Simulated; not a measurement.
Single-point calculation, with input and output: Sn7O16 (charge −2) (part 1 of 2)

Sn7O16 (defect cell, 23 atoms in the cell, total charge −2), computed with DFT, PBE, plane waves, PAW, no spin polarisation.

The structure derives from a Materials Project entry.

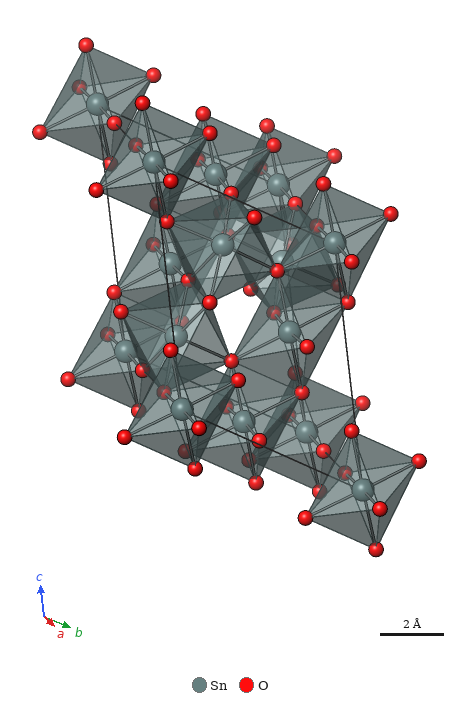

Fig. 1: The structure as given in the input (polyhedral view of the cell of the calculation, seen slightly off an axis; polyhedra are completed across the faces of the cell). An atom can appear more than once, as a periodic image.

## Input
```yaml
crystal:
  lattice:
    - [-4.8271903445, -4.8271903445, 0.0]
    - [-4.8271903445, 4.8271903445, 0.0]
    - [4.8271903445, 0.0, -6.4763045098]
  atoms:
    - { symbol: Sn, position: [0.8812527921, 0.3820513742, 0.7655226714] }
    - { symbol: Sn, position: [0.6238549614, 0.124652424, 0.2507262222] }
    - { symbol: Sn, position: [0.3664542927, 0.867250983, 0.735927389] }
    - { symbol: Sn, position: [0.7496766345, 0.7504715032, 0.5023655323] }
    - { symbol: Sn, position: [0.4980382738, 0.4988319227, -0.0009158667] }
    - { symbol: Sn, position: [0.247126777, 0.2479189708, 0.4972683368] }
    - { symbol: Sn, position: [1.000583646, 1.0013812993, 0.0041821325] }
    - { symbol: O, position: [0.1238673645, 0.9384507939, 0.2507229545] }
    - { symbol: O, position: [0.8776628105, 0.6833100704, 0.7581525556] }
    - { symbol: O, position: [0.6239227838, 0.4298198315, 0.2507251364] }
    - { symbol: O, position: [0.3702335538, 0.1758817094, 0.7432979776] }
    - { symbol: O, position: [0.1238435835, 0.3108526058, 0.2507267604] }
    - { symbol: O, position: [0.8774793768, 0.073421315, 0.7581523865] }
    - { symbol: O, position: [0.6237872656, 0.8194836457, 0.2507244486] }
    - { symbol: O, position: [0.3700500184, 0.5659922462, 0.7432973854] }
    - { symbol: O, position: [0.4627378206, 0.7564956682, 0.5146317127] }
    - { symbol: O, position: [0.1988324289, 0.4925862059, -0.0131789524] }
    - { symbol: O, position: [0.9405391603, 0.2509168238, 0.5033435402] }
    - { symbol: O, position: [0.687918998, -0.0017023352, -0.0018938404] }
    - { symbol: O, position: [0.0488791596, 0.7567180873, 0.5146297333] }
    - { symbol: O, position: [0.7849780447, 0.4928098064, -0.0131778364] }
    - { symbol: O, position: [0.5597914873, 0.2510060264, 0.5033451999] }
    - { symbol: O, position: [0.3071720029, -0.0016140756, -0.0018945536] }
  host:
    lattice:
      - [4.8271903445, 0.0, 0.0]
      - [0.0, 4.8271903445, 0.0]
      - [0.0, 0.0, 3.2381522549]
    atoms:
      - { symbol: Sn, position: [0.5, 0.5, 0.5] }
      - { symbol: Sn, position: [0.0, 0.0, 0.0] }
      - { symbol: O, position: [0.1934234769, 0.8065765231, 0.5] }
      - { symbol: O, position: [0.8065765231, 0.1934234769, 0.5] }
      - { symbol: O, position: [0.3065765231, 0.3065765231, 0.0] }
      - { symbol: O, position: [0.6934234769, 0.6934234769, 0.0] }
total_charge: -2
basis:
  ecutwfc: 420
  xc_grid: 2
kpoints:
  mp_grid: { grid: [3, 3, 3], shift: [0.0, 0.0, 0.0] }
hamiltonian:
  xc: pbe
scf:
  occupations: { method: tetrahedron_uncorrected }
output:
  forces: true
  eigenvalues: true
```

Hardware: 4 threads of Arm Neoverse V2, 24 GiB of memory available, shared host.

Command:
```bash
dft run input.yaml --threads 4 --pin off --max-ram 10240MiB --backend cpu --events-out ev --progress --plain --runs-dir out
```

## What the program printed
```
Warning: the atoms were moved onto the symmetric positions of the space group found under crystal.symmetry.tolerance 1.0e-5 (fractional; no operation is sought that the atoms, as they stand in a round, miss by more than twice it, and no atom is moved by as much as it), and the run uses the moved positions. Before a round's move an operation carried an atom to 5.74e-5 Å from where it should land, the largest such distance. Atom 5 (counting from 0) moved farthest, by 2.87e-5 Å; the longest move in fractions of the cell, of whichever atom, is 0.42 of the tolerance, in 1 round. To run the atoms as typed, lower crystal.symmetry.tolerance until the operations that they miss are no longer found, or set crystal.symmetry.detect: false (a key that needs symmetry detection or time reversal refuses this as the deck is read). The positions used, in the order of the run's atom list: position: [0.8812546135, 0.38205042504782605, 0.7655229031913043]; position: [0.6238557929, 0.12465160444782608, 0.25072526199130435]; position: [0.3664569723, 0.8672527838478261, 0.7359276207913044]; position: [0.7496761426499999, 0.7504719541978261, 0.5023659614913044]; position: [0.49803544315, 0.4988312546978261, -0.0009154375086956653]; position: [0.247127343975, 0.24792315552282607, 0.4972683641413044]; position: [1.000584241825, 1.001380053372826, 0.00418215984130436]; position: [0.12386863487499998, 0.938451649972826, 0.25072526199130435]; position: [0.8776611374, 0.6833097613228261, 0.7581526567663044]; position: [0.62392338005, 0.42981952539782614, 0.25072526199130435]; position: [0.370233742625, 0.1758823665478261, 0.7432978672163043]; position: [0.123842950925, 0.3108515589228261, 0.25072526199130435]; position: [0.877477843175, 0.0734208423478261, 0.7581526567663044]; position: [0.62378820575, 0.8194836834978261, 0.25072526199130435]; position: [0.3700504484, 0.5659934475728261, 0.7432978672163043]; position: [0.46273622562499994, 0.7564922709728261, 0.5146298206913044]; position: [0.19883166692499998, 0.4925877122728261, -0.013179296708695633]; position: [0.94053922, 0.2509169989728261, 0.5033445455163044]; position: [0.6879199364749999, -0.0017022845521739544, -0.0018940215336957042]; position: [0.048879918874999984, 0.7567154966228261, 0.5146298206913044]; position: [0.784975360175, 0.4928109379228261, -0.0131792967086956]; position: [0.559791649325, 0.2510054934478261, 0.5033445455163044]; position: [0.30717236579999996, -0.0016137900771738942, -0.0018940215336956466];
band count auto-derived: 123 (N_el = 196.0; filled up to band 98; 121 by the electrons, moments and atoms)
Engine: dft, aarch64-unknown-linux-gnu
Pseudopotentials: kind: paw
Pseudopotential: Sn, paw, valence charge 14, recommended cutoff 420 eV (normal), Sn.paw
Pseudopotential: O, paw, valence charge 6, recommended cutoff 420 eV (normal), O.paw
Functional definition: PBE
  parameter kappa = 0.804
  parameter beta = 0.06672455060314922
  exchange = pbe_x(kappa = kappa, mu = beta*pi^2/3)
  correlation = pbe_c(beta = beta)
Crystal: 23 atoms, lattice volume = 301.819 Å³
Basis set: ecut = 420 eV, 5921 PW (Γ), exchange–correlation on 96×96×108 points (8 copies of the dense FFT grid, shifted against one another)
Bands: 123, of which v1, the nominal top of the filled ones, is band 98 counted from 1 (97 counted from 0)
Symmetry: 4 space group operations
Space group: C2/m (ITA 12), of the structure as read, at distance tolerance 6.7e-5 Å
k-points: 10 of 27
Non-local potential: Sn, projectors of the file, l = 0: 2, l = 1: 2, l = 2: 2, l = 3: 2
Non-local potential: O, projectors of the file, l = 0: 2, l = 1: 2, l = 2: 1
PAW form: soft (Blöchl's): semilocal exchange-correlation on the pseudo side does not see the compensation charge
PAW one-centre angular grid: Sn, 590 points (default); XC on 64 Gauss nodes
PAW one-centre angular grid: O, 110 points (default); XC on 64 Gauss nodes
Initial density: superposition of atomic densities (neutral atoms scaled as one to the charged cell's electrons: chi_scale 0, normalization atom), corrected by the library's trained network
Initial wavefunctions: pseudopotential atomic-orbital guess
Functional: x = pbe(κ = 0.804, μ = 0.2195149727645171), c = pbe(β = 0.06672455060314922)
SCF iter   1: F=—  HF=-51222.518933 eV  |F-HF|=—  |Δ(HF+E_count)|=         —  Δρ=3.27e-2  dr2=4.87e0  ethr=1.77e-3  ⟨swp⟩=5.7  Hψ=4843  notcnv=0  defer=55
preconditioner: auto → Kerker (q_TF=auto, 2.539 Å⁻¹)  [metal: no gap  n_scr=84 (ndim 8)  ℏωp=29.9 eV  f_vac=0.063]
SCF iter   2: F=—  HF=-51222.350323 eV  |F-HF|=—  |Δ(HF+E_count)|=   1.69e-1  Δρ=4.92e-2  dr2=7.63e0  ethr=1.77e-3  ⟨swp⟩=2.6  Hψ=2230  notcnv=0  defer=162
preconditioner: auto → Resta (q_TF=auto, 2.539 Å⁻¹)  ε∞=3.5  [insulator: Δε(μ)=0.036 eV  Ē_g=18.844 eV  n_scr=84 (ndim 8)  ℏωp=29.9 eV  f_vac=0.067  ε∞_Penn≈3.5]
SCF iter   3: F=—  HF=-51221.852162 eV  |F-HF|=—  |Δ(HF+E_count)|=   4.98e-1  Δρ=2.37e-2  dr2=2.32e0  ethr=1.77e-3  ⟨swp⟩=2.0  Hψ=1450  notcnv=0  defer=165
SCF iter   4: F=—  HF=-51221.644607 eV  |F-HF|=—  |Δ(HF+E_count)|=   2.08e-1  Δρ=8.32e-3  dr2=3.01e-1  ethr=1.18e-3  ⟨swp⟩=2.1  Hψ=1455  notcnv=0  defer=164
SCF iter   5: F=—  HF=-51221.561873 eV  |F-HF|=—  |Δ(HF+E_count)|=   8.27e-2  Δρ=4.17e-3  dr2=1.32e-1  ethr=1.54e-4  ⟨swp⟩=2.1  Hψ=1190  notcnv=0  defer=160
SCF iter   6: F=—  HF=-51221.535267 eV  |F-HF|=—  |Δ(HF+E_count)|=   2.66e-2  Δρ=4.24e-3  dr2=6.07e-2  ethr=6.75e-5  ⟨swp⟩=3.1  Hψ=1879  notcnv=0  defer=160
SCF iter   7: F=—  HF=-51221.530297 eV  |F-HF|=—  |Δ(HF+E_count)|=   4.97e-3  Δρ=2.95e-3  dr2=3.04e-2  ethr=3.10e-5  ⟨swp⟩=2.0  Hψ=1152  notcnv=0  defer=160
SCF iter   8: F=—  HF=-51221.528853 eV  |F-HF|=—  |Δ(HF+E_count)|=   1.44e-3  Δρ=5.10e-4  dr2=1.02e-3  ethr=1.55e-5  ⟨swp⟩=2.0  Hψ=1135  notcnv=0  defer=160
SCF iter   9: F=—  HF=-51221.528902 eV  |F-HF|=—  |Δ(HF+E_count)|=   4.88e-5  Δρ=1.36e-4  dr2=9.26e-5  ethr=5.23e-7  ⟨swp⟩=2.0  Hψ=1548  notcnv=0  defer=160
SCF iter  10: F=—  HF=-51221.528837 eV  |F-HF|=—  |Δ(HF+E_count)|=   6.44e-5  Δρ=9.27e-5  dr2=2.44e-5  ethr=4.73e-8  ⟨swp⟩=2.0  Hψ=1726  notcnv=0  defer=160
SCF iter  11: F=—  HF=-51221.528837 eV  |F-HF|=—  |Δ(HF+E_count)|=   3.01e-7  Δρ=3.37e-5  dr2=4.36e-6  ethr=1.25e-8  ⟨swp⟩=2.0  Hψ=1445  notcnv=0  defer=160
SCF iter  12: F=—  HF=-51221.528837 eV  |F-HF|=—  |Δ(HF+E_count)|=   3.90e-7  Δρ=3.21e-5  dr2=4.10e-6  ethr=2.23e-9  ⟨swp⟩=2.0  Hψ=1513  notcnv=0  defer=160
SCF iter  13: F=—  HF=-51221.528837 eV  |F-HF|=—  |Δ(HF+E_count)|=   3.85e-7  Δρ=1.30e-5  dr2=6.66e-7  ethr=2.09e-9  ⟨swp⟩=2.0  Hψ=1152  notcnv=0  defer=160
SCF iter  14: F=-51221.528837 eV  HF=-51221.528837 eV  |F-HF|=1.77e-8  |Δ(HF+E_count)|=   2.81e-7  Δρ=3.46e-6  dr2=5.01e-8  ethr=5.10e-11  ⟨swp⟩=9.6  Hψ=6042  notcnv=0
SCF 1 converged in 14 iterations: F = -51221.528837 eV  dr2 = 5.01e-8
  greatest PAW one-centre occupation: 0.996 electrons in one spin orbital (limit 2), on the Sn atom at site 2 (counted from 0), in its partial waves of l = 2
```

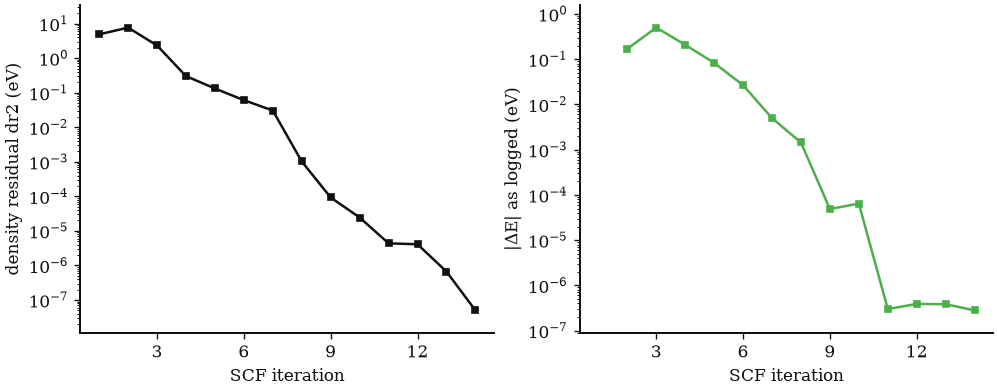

Fig. 2: Convergence of the self-consistent field: density residual dr2 and size of the energy change against the SCF iteration. The residual falls almost steadily, with no more than small rises.

```
SCF converged after 14 iterations
Free energy (F): -51221.528837 eV
Harris-Foulkes:  -51221.528837 eV  (|F-HF|=1.77e-8)
Internal energy: -51221.527622 eV  (E = F + TS)
E sigma→0 (E₀):  -51221.528837 eV
Entropy (-TS):   -0.001215 eV (-0.053 meV/atom)
Fermi energy:    7.174712 eV
--- Per-component energies (eV) ---
  E_band       = -779.094912
  E_kinetic    = 4141.593928
  E_local      = -12433.438310  (includes V_loc(G=0)·N_el)
  E_nonlocal   = 569.769113
  E_hartree    = 6148.331468
  E_xc         = -3849.011768
  E_vxc        = -2173.043540  (∫ρ·V_xc dr)
  E_paw        = -31564.098620  (= ΣΔE_a)
  E_vpaw       = -3180.677794  (= ΣTr[D̂ρ^β])
  E_aug_tail   = 0.039169  (compensation charges beyond the density's cutoff)
  E_ewald      = -14234.712601
  E_smearing   = -0.001215  (= −TS)
  E_closure    = 0.000000  (closes the sum)
  E_deformation_potential = -30.944131  (in the stress; not in F)
  Σ components = -51221.528837   (vs F -51221.528837, Δ=0.00e0)
```

Time and hardware: the run behind this (23 atoms in its input) took 8.6 s of wall time on 4 threads of Arm Neoverse V2. The machine was shared, and the program was a development build.
